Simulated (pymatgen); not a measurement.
# X-ray and neutron powder patterns of Rb₂KScF₆

Rb₂KScF₆, tetragonal, space group I4/m (No. 87); a = 6.366 Å and c = 9.016 Å. Both patterns were computed from this one structure by kinematic theory, for Cu Kα₁ radiation (1.5406 Å) and neutrons of 1.594 Å (nuclear scattering alone). The axis d doesn’t depend on the wavelength, so lines of the same planes stand at the same place.

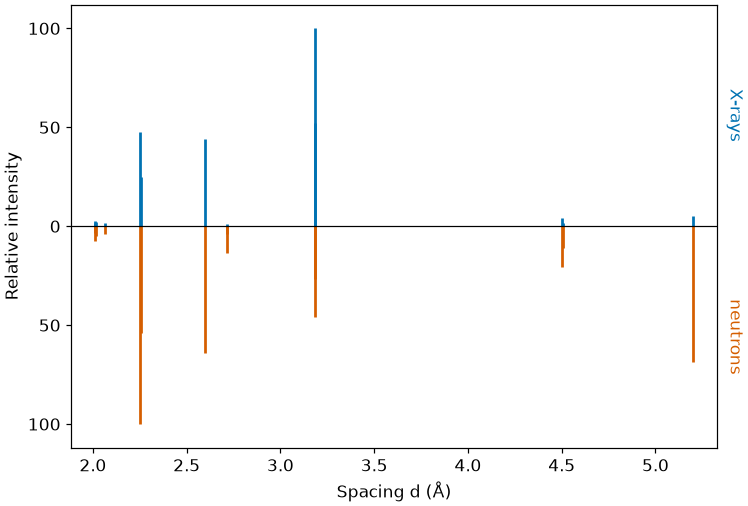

In the range that both cover, (112) (d = 3.185 Å) is the strongest line with X-rays and (220) (d = 2.251 Å) with neutrons. (101) goes from 5 % with X-rays to 69 % with neutrons. (112) goes from 100 % with X-rays to 46 % with neutrons. X-rays scatter from electrons, so Rb with 37 of them outweighs F with 9, and the atoms' scattering falls off towards small d. Neutrons scatter from nuclei, without such a fall-off, and with scattering lengths that have nothing to do with the number of electrons: 7.1 fm for Rb, 12.3 fm for Sc, 3.7 fm for K and 5.7 fm for F. The X-ray pattern was computed with the atoms at rest, the neutron pattern with B factors of 0.6 to 0.9 Å². Both patterns are scaled to their strongest line in the range shown; lines under about 0.5 % are missing.

What the underlying runs cost (pymatgen, KRb2ScF6), all on 1 thread of Arm Neoverse V1, shared host:

| run | wall time |
| --- | --- |
| X-ray powder pattern | 1.5 s |
| neutron powder pattern | 1.5 s |
